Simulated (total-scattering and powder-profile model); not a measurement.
# Pair distribution function of Ga₂O₃

Ga₂O₃ (space group C2/m, No. 12), with a = 12.214 Å, b = 3.037 Å, c = 5.798 Å and β = 103.8°. The reduced pair distribution function G(r) below was computed from this structure for X-rays, with data up to Q = 25 Å⁻¹.

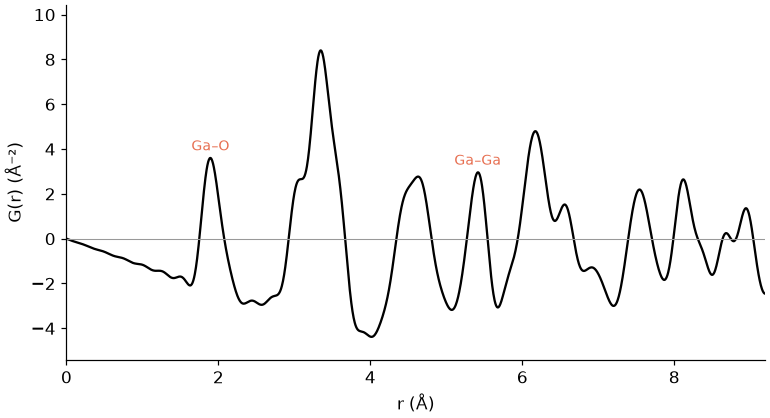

Ga–O pairs make the first peak, at 1.89 Å. In the structure Ga has on average five O neighbours at 1.83 to 2.07 Å. Next come O–O pairs at 2.61 to 2.65 Å. With X-rays a pair counts by the product of its electrons: Ga–Ga weighs 15 times as much as O–O. Below the first distance there are no pairs, so G(r) falls along −4πρ₀r, here with ρ₀ = 0.096 atoms/Å³; the ripples on that line and between the peaks come from the cut at Q = 25 Å⁻¹.

| pair | distance (Å) | neighbours per first atom |
| --- | --- | --- |
| Ga–O | 1.83 to 2.07 | 5 |
| O–O | 2.61 to 2.65 | 1.3 |
| O–O | 2.80 to 3.20 | 10.7 |
| Ga–Ga | 3.04 to 3.10 | 3 |
| Ga–Ga | 3.27 to 3.45 | 7 |
| Ga–O | 3.28 to 3.64 | 10 |
| Ga–Ga | 3.61 | 1 |
